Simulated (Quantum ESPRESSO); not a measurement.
# Bands by layer and vacuum level of bilayer T-SnSe2, part 4 of 8

Aim: the bands that angle-resolved photoemission would see on bilayer T-SnSe2, and the vacuum level.

Quantum ESPRESSO 7.5; DFT, PBEsol, plane waves, ultrasoft GBRV pseudopotentials, scalar-relativistic (the session's first sound run).

So far, gap on the k-mesh (eV): step 2 (the crystal that the slab is cut from: self-consistent run) 0.636.

**5. Relaxation**

System of this step: SnSe2. The cell holds 6 atoms: 4 Se and 2 Sn. Its edges and angles: a = 3.811 Å, b = 3.811 Å, c = 24.192 Å, α = 90.0°, β = 90.0°, γ = 120.0°. It derives from SnSe2. How the cell was made: sheets cut from a layered crystal; 2 sheets. Regions: L1, 1 atom (1 Se); L2, 1 atom (1 Sn); L3, 1 atom (1 Se); rest, 3 atoms (2 Se and 1 Sn). Vacuum lies along c.

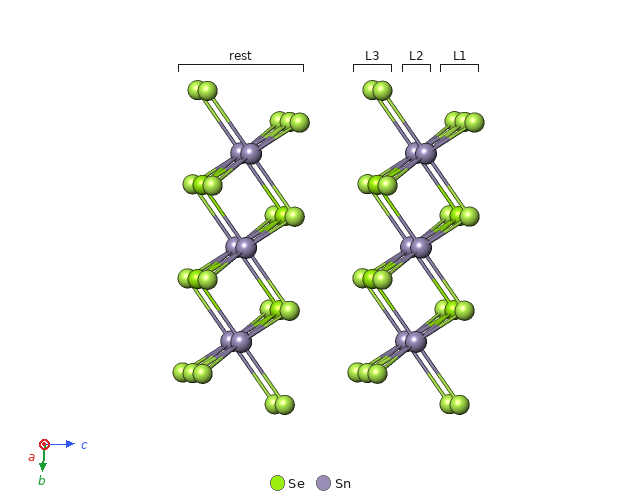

The cell of this step (selenium green, tin purple). 1×2×1 cells are drawn. Some periodic images of atoms are drawn too.

Levels and vacuum steps follow bond lengths, so the atoms are relaxed first. A dispersion term is on, which sets the spacing of the sheets.

File relax.in:

```
&control
  calculation = 'relax'
  prefix = 'pes'
  outdir = './tmp'
  pseudo_dir = './pp'
  tprnfor = .true.
  nstep = 45
  forc_conv_thr = 0.00117
/
&system
  ibrav = 0
  nat = 6
  ntyp = 2
  ecutwfc = 40.0
  ecutrho = 200.0
  occupations = 'smearing'
  nbnd = 34
  smearing = 'fd'
  degauss = 0.00147
  vdw_corr = 'dft-d3'
  dftd3_version = 4
/
&electrons
  conv_thr = 3.6e-08
  mixing_beta = 0.3
  electron_maxstep = 120
  mixing_mode = 'local-TF'
/
&ions
/
ATOMIC_SPECIES
Se 78.9710 se_pbesol_v1.uspp.F.UPF
Sn 118.7100 sn_pbesol_v1.4.uspp.F.UPF
CELL_PARAMETERS angstrom
 3.811000000 0.000000000 0.000000000
 -1.905500000 3.300422814 0.000000000
 0.000000000 0.000000000 24.191728000
ATOMIC_POSITIONS crystal
Se 0.333333333 0.666666667 0.689976673
Sn 0.000000000 0.000000000 0.626820209
Se 0.666666667 0.333333333 0.563663745
Se 0.333333333 0.666666667 0.436336255
Sn 0.000000000 0.000000000 0.373179791
Se 0.666666667 0.333333333 0.310023327
K_POINTS automatic
6 6 1 0 0 0
```

Run with:

```bash
$ OMP_NUM_THREADS=1 mpirun -n 4 pw.x -nk 4 -in relax.in > relax.out
```

Log:

```text
[banner, memory and clock lines left out]
Program PWSCF v.7.5 starts

          URL

     Message from routine setup:
     using ibrav=0 with symmetry is DISCOURAGED, use correct ibrav instead

     G-vector sticks info

     bravais-lattice index     =            0
     lattice parameter (alat)  =       7.2017  a.u.
     unit-cell volume          =    2053.3927 (a.u.)^3
     number of atoms/cell      =            6
     number of atomic types    =            2
     number of electrons       =        52.00
     number of Kohn-Sham states=           34
     kinetic-energy cutoff     =      40.0000  Ry
     charge density cutoff     =     200.0000  Ry
     scf convergence threshold =      3.6E-08
     mixing beta               =       0.3000
     number of iterations used =            8  local-TF  mixing
     energy convergence thresh.=      1.0E-04
     force convergence thresh. =      1.2E-03
     Exchange-correlation= SLA  PW   PSX  PSC
                           (   1   4  10   8   0   0   0)
     nstep                     =           45

     celldm(1)=   7.201746  celldm(2)=   0.000000  celldm(3)=   0.000000
     celldm(4)=   0.000000  celldm(5)=   0.000000  celldm(6)=   0.000000

     crystal axes: (cart. coord. in units of alat)
               a(1) = (   1.000000   0.000000   0.000000 )
               a(2) = (  -0.500000   0.866025   0.000000 )
               a(3) = (   0.000000   0.000000   6.347869 )

     reciprocal axes: (cart. coord. in units 2 pi/alat)
               b(1) = (  1.000000  0.577350 -0.000000 )
               b(2) = (  0.000000  1.154701  0.000000 )
               b(3) = (  0.000000 -0.000000  0.157533 )

     PseudoPot. # 1 for Se read from file:
     ./pp/se_pbesol_v1.uspp.F.UPF
     Pseudo is Ultrasoft + core correction, Zval =  6.0
     Generated by new atomic code, or converted to UPF format
     Using radial grid of  877 points,  6 beta functions with:
                l(1) =   0
                l(2) =   0
                l(3) =   1
                l(4) =   1
                l(5) =   2
                l(6) =   2
     Q(r) pseudized with  8 coefficients,  rinner =    1.300   1.300   1.300
                                                       1.300   1.300

     PseudoPot. # 2 for Sn read from file:
     ./pp/sn_pbesol_v1.4.uspp.F.UPF
     Pseudo is Ultrasoft + core correction, Zval = 14.0
     Generated by new atomic code, or converted to UPF format
     Using radial grid of  891 points,  6 beta functions with:
                l(1) =   0
                l(2) =   0
                l(3) =   1
                l(4) =   1
                l(5) =   2
                l(6) =   2
     Q(r) pseudized with  8 coefficients,  rinner =    1.350   1.350   1.350
                                                       1.350   1.350

     atomic species   valence    mass     pseudopotential
     Se                6.00    78.97100     Se( 1.00)
     Sn               14.00   118.71000     Sn( 1.00)

     12 Sym. Ops., with inversion, found

   Cartesian axes

     site n.     atom                  positions (alat units)
         1        Se     tau(   1) = (  -0.0000000   0.5773503   4.3798814  )
         2        Sn     tau(   2) = (   0.0000000   0.0000000   3.9789724  )
         3        Se     tau(   3) = (   0.5000000   0.2886751   3.5780635  )
         4        Se     tau(   4) = (  -0.0000000   0.5773503   2.7698053  )
         5        Sn     tau(   5) = (   0.0000000   0.0000000   2.3688964  )
         6        Se     tau(   6) = (   0.5000000   0.2886751   1.9679874  )

     DFT-D3 Dispersion Correction (3-body terms):
       Reference C6 values for interpolation:

         atom   Coordination number   C6
         Se         0.000           427.35
         Se         0.990           427.57
         Se         1.981           421.05
         Sn         0.000          1255.14
         Sn         0.951          1084.09
         Sn         1.950          1010.83
         Sn         2.926           818.29
         Sn         3.912           672.20

       Values used:

         atom   Coordination number  R0_AB[au]  C6      C8
         Se         3.087            3.332    421.05  29958.36
         Sn         6.496            3.957    672.20  84369.06
         Se         3.177            3.332    421.05  29958.36
         Se         3.177            3.332    421.05  29958.36
         Sn         6.496            3.957    672.20  84369.06
         Se         3.087            3.332    421.05  29958.36

         Molecular C6 ( Ry / a.u.^6 ) =     17927.66

     number of k points=     7  Fermi-Dirac smearing, width (Ry)=  0.0015
                       cart. coord. in units 2pi/alat
        k(    1) = (   0.0000000   0.0000000   0.0000000), wk =   0.0555556
        k(    2) = (   0.0000000   0.1924501   0.0000000), wk =   0.3333333
        k(    3) = (   0.0000000   0.3849002   0.0000000), wk =   0.3333333
        k(    4) = (   0.0000000  -0.5773503   0.0000000), wk =   0.1666667
        k(    5) = (   0.1666667   0.2886751   0.0000000), wk =   0.3333333
        k(    6) = (   0.1666667   0.4811252   0.0000000), wk =   0.6666667
        k(    7) = (   0.3333333   0.5773503   0.0000000), wk =   0.1111111

     Dense  grid:    97945 G-vectors     FFT dimensions: (  36,  36, 216)

     Smooth grid:    70307 G-vectors     FFT dimensions: (  30,  30, 192)

     Initial potential from superposition of free atoms

     starting charge      49.9997, renormalised to      52.0000

     negative rho (up, down):  2.539E-04 0.000E+00
     Starting wfcs are   34 randomized atomic wfcs

     per-process dynamical memory:    91.1 Mb

     Self-consistent Calculation

     iteration #  1     ecut=    40.00 Ry     beta= 0.30
     Davidson diagonalization with overlap
     ethr =  1.00E-02,  avg # of iterations =  3.0

     negative rho (up, down):  1.819E-04 0.000E+00

     total energy              =    -491.50691934 Ry
     estimated scf accuracy    <       0.94541684 Ry

     iteration #  2     ecut=    40.00 Ry     beta= 0.30
     Davidson diagonalization with overlap
     ethr =  1.82E-03,  avg # of iterations =  1.6

     negative rho (up, down):  3.875E-04 0.000E+00

     total energy              =    -491.12924764 Ry
     estimated scf accuracy    <       0.63212587 Ry

     iteration #  3     ecut=    40.00 Ry     beta= 0.30
     Davidson diagonalization with overlap
     ethr =  1.22E-03,  avg # of iterations =  2.1

     negative rho (up, down):  2.621E-04 0.000E+00

     total energy              =    -491.28824861 Ry
     estimated scf accuracy    <       0.01748881 Ry

[...]
k = 0.3333 0.5774 0.0000 (  8817 PWs)   bands (ev):

[...]
6.6066   7.2314

     the Fermi energy is     0.6896 ev

!    total energy              =    -491.29111485 Ry
[...]
smearing contrib. (-TS)   =      -0.00000000 Ry
     internal energy E=F+TS    =    -491.29111485 Ry

     The total energy is F=E-TS. E is the sum of the following terms:
     one-electron contribution =   -1810.42126141 Ry
     hartree contribution      =     923.45767994 Ry
     xc contribution           =    -202.83487795 Ry
     ewald contribution        =     598.62071498 Ry
     DFT-D3 Dispersion         =      -0.11337041 Ry

     convergence has been achieved in  13 iterations

[...]
Forces acting on atoms (cartesian axes, Ry/au):

[...]
atom    5 type  2   force =     0.00000000    0.00000000    0.00174469
     atom    6 type  1   force =     0.00000000    0.00000000    0.00388320

     Total force =     0.006032     Total SCF correction =     0.000184
     Energy error            =      2.4E-04 Ry
     Gradient error          =      3.9E-03 Ry/Bohr

     number of scf cycles    =  11
     number of bfgs steps    =  10

     energy             old  =    -491.2908769337 Ry
     energy             new  =    -491.2911148524 Ry

     CASE: energy            _new < energy            _old

     new trust radius        =       0.0356650856 bohr
     new conv_thr            =       0.0000000009 Ry

ATOMIC_POSITIONS (crystal)
[...]
Sn               0.0000000000        0.0000000000        0.3755062098
Se               0.6666666670        0.3333333330        0.3098753613

     XML data file
     NEW-OLD atomic charge density approx. for the potential

[...]
per-process dynamical memory:    96.2 Mb

     Self-consistent Calculation

[...]
total energy              =    -491.29146547 Ry
[...]
End of self-consistent calculation

          k = 0.0000 0.0000 0.0000 (  8811 PWs)   bands (ev):

[...]
4.9949   4.9949

          k = 0.0000 0.1925 0.0000 (  8795 PWs)   bands (ev):

[...]
5.4618   5.5689

          k = 0.0000 0.3849 0.0000 (  8762 PWs)   bands (ev):

[...]
6.0294   6.2112

          k = 0.0000-0.5774 0.0000 (  8780 PWs)   bands (ev):

[...]
5.7849   5.9737

          k = 0.1667 0.2887 0.0000 (  8757 PWs)   bands (ev):

[...]
6.0235   6.2764

          k = 0.1667 0.4811 0.0000 (  8767 PWs)   bands (ev):

   -20.7895 -20.7894 -20.7400 -20.7400 -20.7172 -20.7172 -20.6913 -20.6913
   -20.6784 -20.6783 -11.8811 -11.7892 -11.3320 -11.2531  -6.6776  -6.6279
    -4.0426  -3.7095  -2.9964  -2.7093  -2.3384  -2.0689  -1.0634  -0.6657
    -0.2740  -0.1029   1.8851   2.0845   4.9075   5.3030   5.5581   5.8236
     6.0512   6.4210

          k = 0.3333 0.5774 0.0000 (  8817 PWs)   bands (ev):

   -20.7666 -20.7666 -20.7664 -20.7664 -20.7011 -20.7011 -20.7011 -20.7011
   -20.6812 -20.6812 -11.4012 -11.4012 -11.3579 -11.3579  -6.9175  -6.8661
    -3.6553  -3.6553  -3.2789  -3.2789  -3.2126  -2.9318  -0.9884  -0.9884
    -0.2148  -0.2148   1.7110   2.4516   5.1162   5.1162   6.1349   6.1349
     6.5996   7.2390

     the Fermi energy is     0.6934 ev

!    total energy              =    -491.29146547 Ry
     estimated scf accuracy    <          5.1E-10 Ry
     smearing contrib. (-TS)   =      -0.00000000 Ry
     internal energy E=F+TS    =    -491.29146547 Ry

     The total energy is F=E-TS. E is the sum of the following terms:
     one-electron contribution =   -1823.12054317 Ry
     hartree contribution      =     929.80890049 Ry
     xc contribution           =    -202.83625011 Ry
     ewald contribution        =     604.97019077 Ry
     DFT-D3 Dispersion         =      -0.11376344 Ry

     convergence has been achieved in  13 iterations

[...]
Forces acting on atoms (cartesian axes, Ry/au):

     atom    1 type  1   force =     0.00000000    0.00000000   -0.00411991
     atom    2 type  2   force =     0.00000000    0.00000000   -0.00172171
     atom    3 type  1   force =     0.00000000    0.00000000    0.00075842
     atom    4 type  1   force =    -0.00000000    0.00000000   -0.00075842
     atom    5 type  2   force =     0.00000000    0.00000000    0.00172171
     atom    6 type  1   force =     0.00000000    0.00000000    0.00411991

     Total force =     0.006405     Total SCF correction =     0.000109
     Energy error            =      3.5E-04 Ry
     Gradient error          =      4.1E-03 Ry/Bohr

     number of scf cycles    =  12
     number of bfgs steps    =  11

     energy             old  =    -491.2911148524 Ry
     energy             new  =    -491.2914654702 Ry

     CASE: energy            _new < energy            _old

     new trust radius        =       0.0534976285 bohr
     new conv_thr            =       0.0000000013 Ry

ATOMIC_POSITIONS (crystal)
Se               0.3333333330        0.6666666670        0.6890067973
Sn              -0.0000000000       -0.0000000000        0.6233569836
Se               0.6666666670        0.3333333330        0.5575157193
Se               0.3333333330        0.6666666670        0.4424842807
Sn               0.0000000000        0.0000000000        0.3766430164
Se               0.6666666670        0.3333333330        0.3109932027

     XML data file
     NEW-OLD atomic charge density approx. for the potential

[...]
per-process dynamical memory:    96.2 Mb

     Self-consistent Calculation

     iteration #  1     ecut=    40.00 Ry     beta= 0.30
     Davidson diagonalization with overlap
     ethr =  1.00E-06,  avg # of iterations = 10.6

     negative rho (up, down):  2.585E-04 0.000E+00

     total energy              =    -491.29292806 Ry
     estimated scf accuracy    <       0.01705298 Ry

     iteration #  2     ecut=    40.00 Ry     beta= 0.30
     Davidson diagonalization with overlap
     ethr =  3.28E-05,  avg # of iterations =  1.0

     negative rho (up, down):  7.355E-05 0.000E+00

     total energy              =    -491.29122417 Ry
     estimated scf accuracy    <       0.01056610 Ry

     iteration #  3     ecut=    40.00 Ry     beta= 0.30
     Davidson diagonalization with overlap
     ethr =  2.03E-05,  avg # of iterations =  1.6

     negative rho (up, down):  2.278E-05 0.000E+00

     total energy              =    -491.29188237 Ry
     estimated scf accuracy    <       0.00045268 Ry

     iteration #  4     ecut=    40.00 Ry     beta= 0.30
     Davidson diagonalization with overlap
     ethr =  8.71E-07,  avg # of iterations =  3.9

     negative rho (up, down):  1.519E-05 0.000E+00

     total energy              =    -491.29192453 Ry
     estimated scf accuracy    <       0.00007615 Ry

     iteration #  5     ecut=    40.00 Ry     beta= 0.30
     Davidson diagonalization with overlap
     ethr =  1.46E-07,  avg # of iterations =  3.6

     negative rho (up, down):  1.831E-05 0.000E+00

     total energy              =    -491.29193755 Ry
     estimated scf accuracy    <       0.00003390 Ry

     iteration #  6     ecut=    40.00 Ry     beta= 0.30
     Davidson diagonalization with overlap
     ethr =  6.52E-08,  avg # of iterations =  4.3

     negative rho (up, down):  2.307E-05 0.000E+00

     total energy              =    -491.29194002 Ry
     estimated scf accuracy    <       0.00001841 Ry

     iteration #  7     ecut=    40.00 Ry     beta= 0.30
     Davidson diagonalization with overlap
     ethr =  3.54E-08,  avg # of iterations =  2.6

     negative rho (up, down):  1.899E-04 0.000E+00

     total energy              =    -491.29195487 Ry
     estimated scf accuracy    <       0.00000785 Ry

     iteration #  8     ecut=    40.00 Ry     beta= 0.30
     Davidson diagonalization with overlap
     ethr =  1.51E-08,  avg # of iterations =  5.1

     negative rho (up, down):  2.646E-04 0.000E+00
```

It took 4.4 min on 4 MPI ranks of Intel Xeon 6975P-C (Granite Rapids), shared host.

Relaxation path:

```
step  energy less that of the first step (eV)  largest force (eV/Å)
   1                                   0.0000                0.6326
   2                                  -0.0242                0.5064
   3                                  -0.0439                0.3732
   4                                  -0.0614                0.1841
   5                                  -0.0659                0.0604
   6                                  -0.0663                0.0693
   7                                  -0.0668                0.0752
   8                                  -0.0677                0.0807
   9                                  -0.0691                0.0871
  10                                  -0.0712                0.0933
  11                                  -0.0744                0.0998
  12                                  -0.0792                0.1059
  13                                  -0.0859                0.1117
  14                                  -0.0946                0.1143
  15                                  -0.1029                0.1074
  16                                  -0.1049                0.0832
  17                                  -0.1056                0.0611
  18                                  -0.1063                0.0108
```

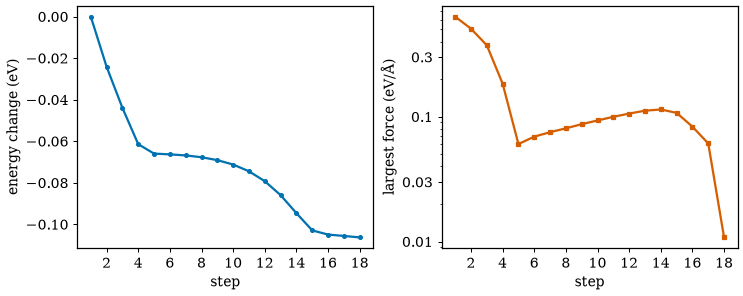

Energy and largest force along the relaxation.

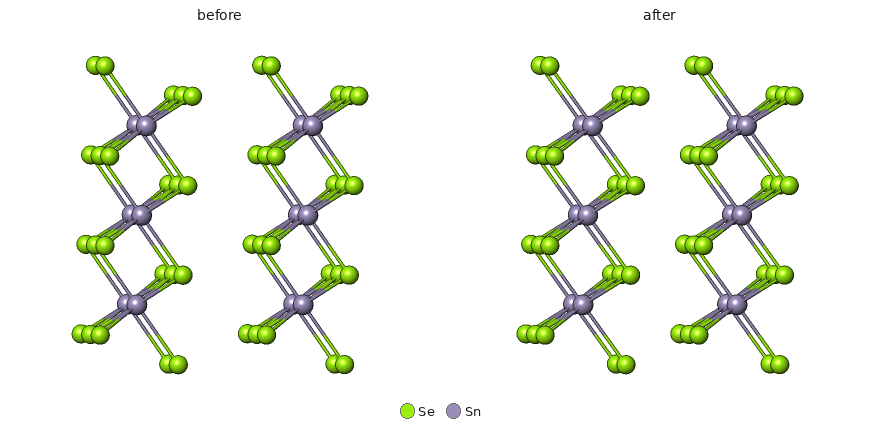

The structure before and after the relaxation, drawn at the same scale.

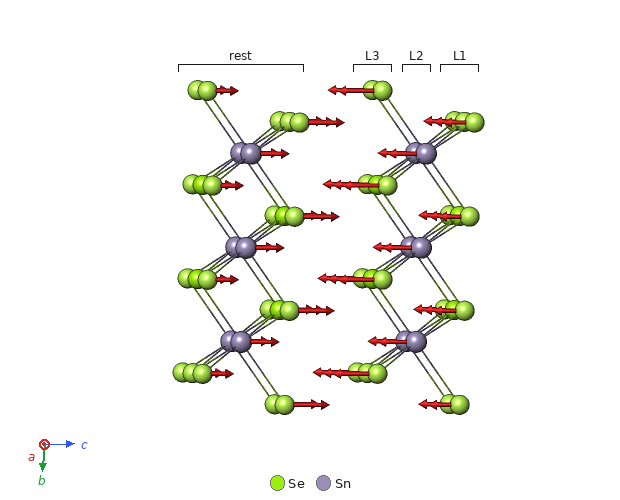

Displacements in the relaxation, exaggerated; the longest in the cell stands for 0.28 Å. 1×2×1 cells are drawn. Some periodic images of atoms are drawn too.

The atoms that moved most (Å):

```
atom     dx     dy      dz  length
 Se3  0.000  0.000  -0.282   0.282
 Se4  0.000  0.000   0.282   0.282
 Sn5  0.000  0.000   0.226   0.226
 Sn2  0.000  0.000  -0.226   0.226
 Se6  0.000  0.000   0.178   0.178
 Se1  0.000  0.000  -0.178   0.178
```

The relaxed structure:

```xyz
6
Lattice="3.8110 0.0000 0.0000 -1.9055 3.3004 0.0000 0.0000 0.0000 24.1917" Properties=species:S:1:pos:R:3
Se    0.0000    2.2003   16.5140
Sn    0.0000    0.0000   14.9375
Se    1.9055    1.1001   13.3543
Se    0.0000    2.2003   10.8375
Sn    0.0000    0.0000    9.2542
Se    1.9055    1.1001    7.6777
```

Numbers from this step:

```yaml
free_energy: -6684.3880 eV
fermi_energy: 0.7580 eV
gap_on_the_k_mesh: 0.6459 eV
```

The relaxation ends 18 meV an atom lower, with a largest force of 0.011 eV/Å.

[end of part 4 of 8]

[Logs are printed without paths, hosts, clocks, repeated set-up lines and the standing remarks that a program may print on its own settings, such as how far it seeks lower states.]

[Hosts, paths, dates, database ids (printed as entryN), source tags and the programs' standing remarks are cut or masked in the printed files.]

[Maps of the electrostatic potential energy from the unnamed code leave out the sawtooth potential of an applied field or a dipole correction, so their vacuum need not be flat; work functions include it.]
